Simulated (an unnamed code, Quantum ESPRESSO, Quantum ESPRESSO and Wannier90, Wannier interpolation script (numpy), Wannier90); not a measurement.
# CoO: intrinsic Hall effects

Aim: the intrinsic anomalous Hall and Nernst conductivities of CoO, and how far they are converged.

Program: Quantum ESPRESSO and Wannier90. Level of theory: PBE, plane waves, spinors with spin–orbit coupling; Wannier interpolation. Results are calculated unless marked as measured.

## Step 1: Starting point

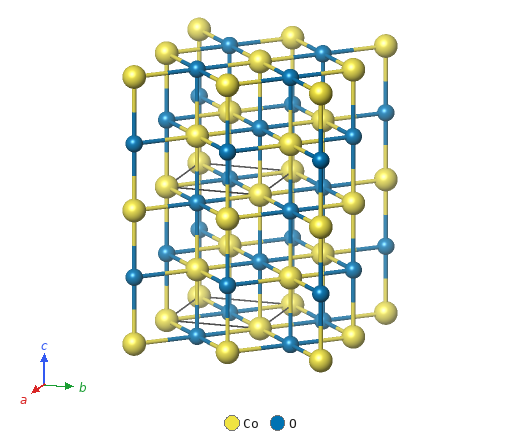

The starting structure, seen slightly off an axis (cobalt yellow, oxygen blue). 2×2×2 cells are drawn. This picture shows the conventional cell, with its axes. Some periodic images of atoms are drawn too.

Coordinates:

```cif
data_structure
_symmetry_space_group_name_H-M 'I4/mmm'
_symmetry_Int_Tables_number 139
_cell_length_a 3.0160
_cell_length_b 3.0160
_cell_length_c 4.2145
_cell_angle_alpha 90.000
_cell_angle_beta 90.000
_cell_angle_gamma 90.000
_cell_volume 38.34
loop_
_atom_site_label
_atom_site_type_symbol
_atom_site_symmetry_multiplicity
_atom_site_Wyckoff_symbol
_atom_site_fract_x
_atom_site_fract_y
_atom_site_fract_z
_atom_site_occupancy
Co1 Co 2 a 0.00000 0.00000 0.00000 1
O1 O 2 b 0.00000 0.00000 0.50000 1
```

The cell is taken from the Crystallography Open Database. 

## Step 2: Self-consistent run

Anomalous and spin Hall currents need spin–orbit coupling here, so the states are spinors from the start. The run fixes the density and the energy scale for the windows of the Wannier step. With the coupling on, the direction of the moments lowers the symmetry and decides which components may be finite.

Starting order: parallel moments, majority spin along (0.00, 0.00, 1.00).

Input file scf.in:

```
&control
  calculation = 'scf', prefix = 'w', outdir = './tmp', pseudo_dir = './pseudo'
/
&system
  ibrav = 0, nat = 2, ntyp = 2
  ecutwfc = 82
  occupations = 'smearing', smearing = 'mv', degauss = 0.009996
  nbnd = 31
  noncolin = .true., lspinorb = .true.
  starting_magnetization(1) = 0.265, angle1(1) = 0.0000, angle2(1) = 0.0000
/
&electrons
  conv_thr = 1e-09, mixing_beta = 0.1, mixing_mode = 'plain', electron_maxstep = 100
/
CELL_PARAMETERS angstrom
 -1.50800000 1.50800000 2.10724754
 1.50800000 -1.50800000 2.10724754
 1.50800000 1.50800000 -2.10724754
ATOMIC_SPECIES
 Co 1.0 Co.upf
 O 1.0 O.upf
ATOMIC_POSITIONS crystal
 Co 0.00000000 0.00000000 0.00000000
 O 0.50000000 0.50000000 0.00000000
K_POINTS automatic
 10 10 10 0 0 0
```

Launch:

```sh
OMP_NUM_THREADS=1 mpirun -n 2 pw.x -nk 2 -in scf.in > scf.out
```

The program printed:

```text
[excerpt: banner, timings and solver notes left out]
Program PWSCF v.7.5 starts
     bravais-lattice index     =            0
     lattice parameter (alat)  =       5.6656  a.u.
     unit-cell volume          =     129.3525 (a.u.)^3
     number of atoms/cell      =            2
     number of atomic types    =            2
     number of electrons       =        23.00
     number of Kohn-Sham states=           31
     kinetic-energy cutoff     =      82.0000  Ry
     charge density cutoff     =     328.0000  Ry
     scf convergence threshold =      1.0E-09
     mixing beta               =       0.1000
     number of iterations used =            8  plain     mixing
     Exchange-correlation= PBE
                           (   1   4   3   4   0   0   0)
     Noncollinear calculation with spin-orbit
     celldm(1)=   5.665593  celldm(2)=   0.000000  celldm(3)=   0.000000
     celldm(4)=   0.000000  celldm(5)=   0.000000  celldm(6)=   0.000000
     crystal axes: (cart. coord. in units of alat)
               a(1) = (  -0.502985   0.502985   0.702860 )
               a(2) = (   0.502985  -0.502985   0.702860 )
               a(3) = (   0.502985   0.502985  -0.702860 )
     reciprocal axes: (cart. coord. in units 2 pi/alat)
               b(1) = (  0.000000  0.994066  0.711379 )
               b(2) = (  0.994066  0.000000  0.711379 )
               b(3) = (  0.994066  0.994066  0.000000 )
     PseudoPot. # 1 for Co read from file:
     ./pseudo/Co.upf
     Pseudo is Norm-conserving + core correction, Zval = 17.0
     Generated using ONCVPSP code by D. R. Hamann
     PseudoPot. # 2 for O  read from file:
     ./pseudo/O.upf
     Pseudo is Norm-conserving + core correction, Zval =  6.0
     Generated using ONCVPSP code by D. R. Hamann
     atomic species   valence    mass     pseudopotential
     Co               17.00     1.00000     Co( 1.00)
     O                 6.00     1.00000     O ( 1.00)
     16 Sym. Ops., with inversion, found
   Cartesian axes
     site n.     atom                  positions (alat units)
         1        Co     tau(   1) = (   0.0000000   0.0000000   0.0000000  )
         2        O      tau(   2) = (   0.0000000   0.0000000   0.7028603  )
     number of k points=   102  Marzari-Vanderbilt smearing, width (Ry)=  0.0100
     Number of k-points >= 100: set verbosity='high' to print them.
     Dense  grid:    13051 G-vectors     FFT dimensions: (  36,  36,  36)
     Estimated max dynamical RAM per process >     121.53 MB
[... cut ...]
     estimated scf accuracy    <          3.1E-09 Ry
     total magnetization       =    -0.00     0.00     2.98 Bohr mag/cell
     absolute magnetization    =     3.00 Bohr mag/cell
     iteration # 22     ecut=    82.00 Ry     beta= 0.10
 ==============================================================================
     atom number    1 relative position :    0.0000   0.0000   0.0000
     charge :    14.569674  (integrated on a sphere of radius 0.290)
     magnetization :          0.000000   -0.000000    2.520388
     magnetization/charge:    0.000000   -0.000000    0.172989
     polar coord.: r, theta, phi [deg] :     2.520388    0.000000  360.000000
 ==============================================================================
 ==============================================================================
     atom number    2 relative position :    0.0000   0.0000   0.7029
     charge :     5.729450  (integrated on a sphere of radius 0.290)
     magnetization :         -0.000000   -0.000000    0.346508
     magnetization/charge:   -0.000000   -0.000000    0.060478
     polar coord.: r, theta, phi [deg] :     0.346508    0.000000  360.000000
 ==============================================================================
     End of self-consistent calculation
     Number of k-points >= 100: set verbosity='high' to print the bands.
     the Fermi energy is    14.3479 ev
!    total energy              =    -339.02179322 Ry
     estimated scf accuracy    <          2.8E-10 Ry
     smearing contrib. (-TS)   =      -0.00024374 Ry
     internal energy E=F+TS    =    -339.02154948 Ry
     The total energy is F=E-TS. E is the sum of the following terms:
     one-electron contribution =    -152.15211528 Ry
     hartree contribution      =      90.88965702 Ry
     xc contribution           =     -64.46665536 Ry
     ewald contribution        =    -213.29243586 Ry
     total magnetization       =     0.00     0.00     2.98 Bohr mag/cell
     absolute magnetization    =     3.00 Bohr mag/cell
     convergence has been achieved in  22 iterations
     XML data file, charge density, pseudopotentials, collected wavefunctions
     Called by init_run:
     Called by electrons:
     Called by c_bands:
     Called by *egterg:
     Called by h_psi:
                                        0.00s GPU  (    3582 calls)
     General routines
     Parallel routines
=------------------------------------------------------------------------------=
   JOB DONE.
=------------------------------------------------------------------------------=
=------------------------------------------------------------------------------=
   JOB DONE.
=------------------------------------------------------------------------------=
```

Wall time 3 min (2 MPI ranks of Arm Neoverse V2, shared host).

This step gave:

* Fermi energy: 14.35 eV
* magnetization: 0, 0, 2.98 μB
* absolute magnetization: 3 μB

Spin moment in the sphere by atom:

| atom | x (μB) | y (μB) | z (μB) | size |
| --- | --- | --- | --- | --- |
| Co1 | 0.00 | 0.00 | 2.52 | 2.52 |
| O2 | 0.00 | 0.00 | 0.35 | 0.35 |

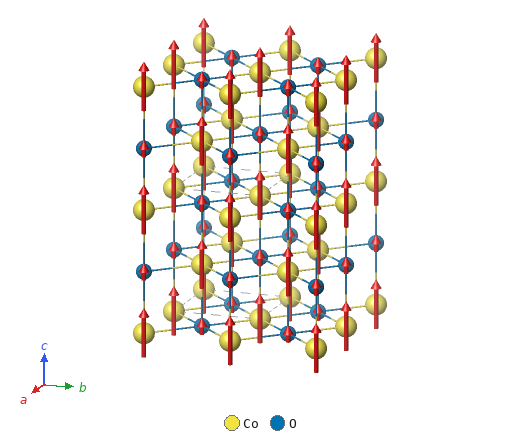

Spin moment in the sphere as arrows, the longest 2.52 μB. Each arrow also spans its atom, so small moments look longer than they are. 2×2×2 conventional cells are drawn. Some periodic images of atoms are drawn too.

The run ends ferromagnetic, in the typed pattern.

## Step 3: Reference path

A path that lies mostly off the mesh serves as the test of the interpolation.

Input file bands.in:

```
&control
  calculation = 'bands', prefix = 'w', outdir = './tmp', pseudo_dir = './pseudo', verbosity = 'low'
/
&system
  ibrav = 0, nat = 2, ntyp = 2
  ecutwfc = 82
  occupations = 'smearing', smearing = 'mv', degauss = 0.009996
  nbnd = 31
  noncolin = .true., lspinorb = .true.
  starting_magnetization(1) = 0.265, angle1(1) = 0.0000, angle2(1) = 0.0000
/
&electrons
  conv_thr = 1e-09, mixing_beta = 0.1, mixing_mode = 'plain', electron_maxstep = 100, diago_full_acc = .true.
/
CELL_PARAMETERS angstrom
 -1.50800000 1.50800000 2.10724754
 1.50800000 -1.50800000 2.10724754
 1.50800000 1.50800000 -2.10724754
ATOMIC_SPECIES
 Co 1.0 Co.upf
 O 1.0 O.upf
ATOMIC_POSITIONS crystal
 Co 0.00000000 0.00000000 0.00000000
 O 0.50000000 0.50000000 0.00000000
K_POINTS crystal_b
6
 0.00000000 0.00000000 0.00000000 10
 0.00000000 -0.00000000 0.50000000 10
 0.25000000 0.25000000 0.25000000 10
 -0.00000000 0.50000000 0.00000000 10
 0.00000000 0.00000000 0.00000000 10
 0.50000000 0.50000000 -0.50000000 10
```

Launch:

```sh
OMP_NUM_THREADS=1 mpirun -n 2 pw.x -nk 2 -in bands.in > bands.out
```

The program printed:

```text
[excerpt: banner, timings and solver notes left out]
[banner, memory and clock lines left out]
     bravais-lattice index     =            0
     lattice parameter (alat)  =       5.6656  a.u.
     unit-cell volume          =     129.3525 (a.u.)^3
     number of atoms/cell      =            2
     number of atomic types    =            2
     number of electrons       =        23.00
     number of Kohn-Sham states=           31
     kinetic-energy cutoff     =      82.0000  Ry
     charge density cutoff     =     328.0000  Ry
     Exchange-correlation= PBE
[...]
10.4550  11.2472  11.8285  12.0682  12.0690  12.1780  14.4669  14.5449
    14.8863  15.3382  20.2782  21.0381  24.2368  24.7200  25.9257
          k = 0.0000 0.0000 0.7114 (  1628 PWs)   bands (ev):
   -82.4399 -79.7971 -46.6100 -46.1966 -45.1716 -43.3281 -42.8542 -42.3874
    -4.6829  -4.0356   7.4264   7.8545   9.8348   9.8765  10.3137  10.4070
    10.4488  11.2561  11.7420  12.0396  12.0413  12.1505  14.4576  14.5358
    14.8989  15.3038  20.2301  20.9803  24.2147  24.6908  25.8792
     XML data file, pseudopotentials, collected wavefunctions
                                        0.00s GPU  (    1046 calls)
                                        0.00s GPU  (    1046 calls)
```

Wall time 27 s (2 MPI ranks).

## Step 4: Non-self-consistent run

This interface needs every point of a uniform mesh, without symmetry, and many empty states for the outer window.

Input file nscf.in:

```
&control
  calculation = 'nscf', prefix = 'w', outdir = './tmp', pseudo_dir = './pseudo', verbosity = 'low'
/
&system
  ibrav = 0, nat = 2, ntyp = 2
  ecutwfc = 82
  occupations = 'smearing', smearing = 'mv', degauss = 0.009996
  nbnd = 40
  noncolin = .true., lspinorb = .true.
  starting_magnetization(1) = 0.265, angle1(1) = 0.0000, angle2(1) = 0.0000
  nosym = .true., noinv = .true.
/
&electrons
  conv_thr = 1e-09, mixing_beta = 0.1, mixing_mode = 'plain', electron_maxstep = 100, diago_full_acc = .true.
/
CELL_PARAMETERS angstrom
 -1.50800000 1.50800000 2.10724754
 1.50800000 -1.50800000 2.10724754
 1.50800000 1.50800000 -2.10724754
ATOMIC_SPECIES
 Co 1.0 Co.upf
 O 1.0 O.upf
ATOMIC_POSITIONS crystal
 Co 0.00000000 0.00000000 0.00000000
 O 0.50000000 0.50000000 0.00000000
K_POINTS crystal
216
 0.0000000000 0.0000000000 0.0000000000 0.00462963
 0.0000000000 0.0000000000 0.1666666667 0.00462963
 0.0000000000 0.0000000000 0.3333333333 0.00462963
 ... (the rest of the uniform mesh)
```

Launch:

```sh
OMP_NUM_THREADS=1 mpirun -n 2 pw.x -nk 2 -in nscf.in > nscf.out
```

The program printed:

```text
[excerpt: banner, timings and solver notes left out]
[banner, memory and clock lines left out]
     bravais-lattice index     =            0
     lattice parameter (alat)  =       5.6656  a.u.
     unit-cell volume          =     129.3525 (a.u.)^3
     number of atoms/cell      =            2
     number of atomic types    =            2
     number of electrons       =        23.00
     number of Kohn-Sham states=           40
     kinetic-energy cutoff     =      82.0000  Ry
     charge density cutoff     =     328.0000  Ry
[...]
new r_m :   0.2899 (alat units)  1.6426 (a.u.) for type    2
     The potential is recalculated from file :
     ./tmp/w.save/charge-density
     Starting wfcs are   28 randomized atomic wfcs +   12 random wfcs
     Band Structure Calculation
     End of band structure calculation
     Number of k-points >= 100: set verbosity='high' to print the bands.
     the Fermi energy is    14.3501 ev
     (compare with:    14.3479 eV, computed in scf)
     XML data file, pseudopotentials, collected wavefunctions
                                        0.00s GPU  (    3253 calls)
                                        0.00s GPU  (    3253 calls)
```

Run time: 2.4 min. Hardware: 2 MPI ranks.

## Step 5: Overlaps, projections and spin matrices

Overlaps between neighbouring points give spreads and the position operator; the spin matrices serve the spin current.

Input file pw2wan.in:

```
&inputpp
  outdir = './tmp', prefix = 'w', seedname = 'w'
  write_mmn = .true., write_amn = .true., write_spn = .true., spn_formatted = .true.
/
```

Launch:

```sh
OMP_NUM_THREADS=1 mpirun -n 2 pw2wannier90.x -in pw2wan.in > pw2wannier90.out
```

The program printed:

```text
[excerpt: banner, timings and solver notes left out]
[banner, memory and clock lines left out]
     Reading nscf_save data
     ./tmp/w.save/
     IMPORTANT: XC functional enforced from input :
     Exchange-correlation= PBE
                           (   1   4   3   4   0   0   0)
     Any further DFT definition will be discarded
     Please, verify this is what you really want
     Reading collected, re-writing distributed wavefunctions
      Spin CASE ( non-collinear )
  Wannier mode is: standalone
  -----------------
  *** Reading nnkp
  -----------------
[...]
0.000000    0.000000    0.000000  2  1  1    1.000000
[... cut ...]
  *** Compute  A projections
  Number of local k points =      216
  AMN calculated
  ---------------
  *** Compute  M
  ---------------
  Number of local k points =      216
  MMN calculated
  ------------------
  *** Compute  Spin
  ------------------
  Number of local k points =      216
  SPIN calculated
  *** Orbital terms are not computed
  *** SHC terms are not computed
  ----------------
  *** Write bands
  ----------------
  *** Plot info is not printed
  *** Parity info is not printed
  ------------
  *** Stop pp
  ------------
     Internal routines:
     Internal routines:
```

The job ended after 53 s (2 MPI ranks).

## Step 6: Subspace and localisation

Wannier90 first disentangles the subspace, then fixes the gauge.

Input file w.win:

```
num_wann = 20
num_bands = 32
exclude_bands = 1-8
dis_win_max = 35.76
dis_froz_max = 15.74
dis_num_iter = 200
dis_conv_tol = 1e-7
dis_mix_ratio = 0.8
num_iter = 200
conv_tol = 1e-6
conv_window = 4
num_print_cycles = 50
guiding_centres = true
spinors = true
spn_formatted = true
write_u_matrices = true
begin projections
f=0.000000,0.000000,0.000000:s;d
f=0.500000,0.500000,0.000000:s;p
end projections
begin unit_cell_cart
ang
 -1.50800000 1.50800000 2.10724754
 1.50800000 -1.50800000 2.10724754
 1.50800000 1.50800000 -2.10724754
end unit_cell_cart
begin atoms_frac
Co 0.00000000 0.00000000 0.00000000
O 0.50000000 0.50000000 0.00000000
end atoms_frac
mp_grid = 6 6 6
begin kpoints
 0.0000000000 0.0000000000 0.0000000000
 0.0000000000 0.0000000000 0.1666666667
 0.0000000000 0.0000000000 0.3333333333
 ... (the rest of the uniform mesh)
end kpoints
```

Launch:

```sh
OMP_NUM_THREADS=1 mpirun -n 2 wannier90.x w > wannier90.out
```

The program printed:

```text
[excerpt: banners, tables of k-points and intermediate centres left out]
                                    SYSTEM
                                    ------
                              Lattice Vectors (Ang)
                    a_1    -1.508000   1.508000   2.107248
                    a_2     1.508000  -1.508000   2.107248
                    a_3     1.508000   1.508000  -2.107248
                   Unit Cell Volume:      19.16806  (Ang^3)
                        Reciprocal-Space Vectors (Ang^-1)
                    b_1     0.000000   2.083284   1.490851
                    b_2     2.083284   0.000000   1.490851
                    b_3     2.083284   2.083284  -0.000000
 *----------------------------------------------------------------------------*
 |   Site       Fractional Coordinate          Cartesian Coordinate (Ang)     |
 +----------------------------------------------------------------------------+
 | co   1   0.00000   0.00000   0.00000   |    0.00000   0.00000   0.00000    |
 | o    1   0.50000   0.50000  -0.00000   |    0.00000   0.00000   2.10725    |
 *----------------------------------------------------------------------------*
                                ------------
                                K-POINT GRID
                                ------------
             Grid size =  6 x  6 x  6      Total points =  216
 *---------------------------------- MAIN ------------------------------------*
 |  Number of Wannier Functions               :                20             |
 |  Number of Objective Wannier Functions     :                20             |
 |  Number of input Bloch states              :                32             |
[... cut ...]
             <<< Disentanglement convergence criteria satisfied >>>
        Final Omega_I    11.64509426 (Ang^2)
 +----------------------------------------------------------------------------+
 Writing checkpoint file w.chk... done
 *------------------------------- WANNIERISE ---------------------------------*
[... further iterations ...]
 +--------------------------------------------------------------------+<-- CONV
 Initial State
      0     0.147E+02     0.0000000000       14.6557936304       1.55  <-- CONV
      1    -0.765E+00     0.3138809901       13.8909400821       1.61  <-- CONV
             <<<     Delta < 1.000E-06  over  4 iterations     >>>
             <<< Wannierisation convergence criteria satisfied >>>
 Final State
  WF centre and spread    1  ( -0.000000,  0.000000, -0.000000 )     1.69080387
  WF centre and spread    2  ( -0.000000,  0.000000,  0.000000 )     1.74653460
  WF centre and spread    3  ( -0.000000, -0.000000, -0.000000 )     0.40913828
  WF centre and spread    4  ( -0.000000,  0.000000, -0.000000 )     0.44963202
  WF centre and spread    5  ( -0.000000, -0.000000, -0.000000 )     0.47150919
  WF centre and spread    6  (  0.000000, -0.000000, -0.000000 )     0.53673601
  WF centre and spread    7  (  0.000000,  0.000000,  0.000000 )     0.47150919
  WF centre and spread    8  (  0.000000,  0.000000, -0.000000 )     0.53673601
  WF centre and spread    9  (  0.000000,  0.000000, -0.000000 )     0.47495879
  WF centre and spread   10  ( -0.000000, -0.000000,  0.000000 )     0.53770826
  WF centre and spread   11  ( -0.000000,  0.000000,  0.000000 )     0.41097318
  WF centre and spread   12  (  0.000000,  0.000000,  0.000000 )     0.45360676
  WF centre and spread   13  (  0.000000,  0.000000,  2.107248 )     0.47146987
  WF centre and spread   14  ( -0.000000,  0.000000,  2.107248 )     0.47807186
  WF centre and spread   15  (  0.000000, -0.000000,  2.107248 )     0.74122377
  WF centre and spread   16  ( -0.000000, -0.000000,  2.107248 )     0.74588468
  WF centre and spread   17  ( -0.000000,  0.000000,  2.107248 )     0.74655779
  WF centre and spread   18  (  0.000000,  0.000000,  2.107248 )     0.75319305
  WF centre and spread   19  ( -0.000000, -0.000000,  2.107248 )     0.74655779
  WF centre and spread   20  (  0.000000,  0.000000,  2.107248 )     0.75319305
  Sum of centres and spreads ( -0.000000,  0.000000, 16.857980 )    13.62599803
         Spreads (Ang^2)       Omega I      =    11.645094261
        ================       Omega D      =     0.000003165
                               Omega OD     =     1.980900594
    Final Spread (Ang^2)       Omega Total  =    13.625998020
 Writing checkpoint file w.chk... done
 *---------------------------------------------------------------------------*
 |                               PLOTTING                                    |
 *---------------------------------------------------------------------------*
 *===========================================================================*
 *===========================================================================*
 All done: wannier90 exiting
```

Read from the output:

```yaml
gauge_invariant_spread: 11.65 Å²
diagonal_spread: 3.17e-6 Å²
off_diagonal_spread: 1.981 Å²
total_spread: 13.63 Å²
```

(Continued in part 2 of 3.)

[Logs and program files are shortened in this print: banners, set-up blocks, solver, clock and traceback lines can be left out without a mark of their own.]

[Logs are printed without paths, hosts, clocks, repeated set-up lines and the standing remarks that a program may print on its own settings, such as how far it seeks lower states.]

[Hosts, paths, dates, database ids (printed as entryN), source tags and the programs' standing remarks are cut or masked in the printed files.]

[Where a cell is said to come from a database of computed structures, the database is the Materials Project.]

[Lattice constants of own cells that a recipe calls measured were typed without a cited source.]
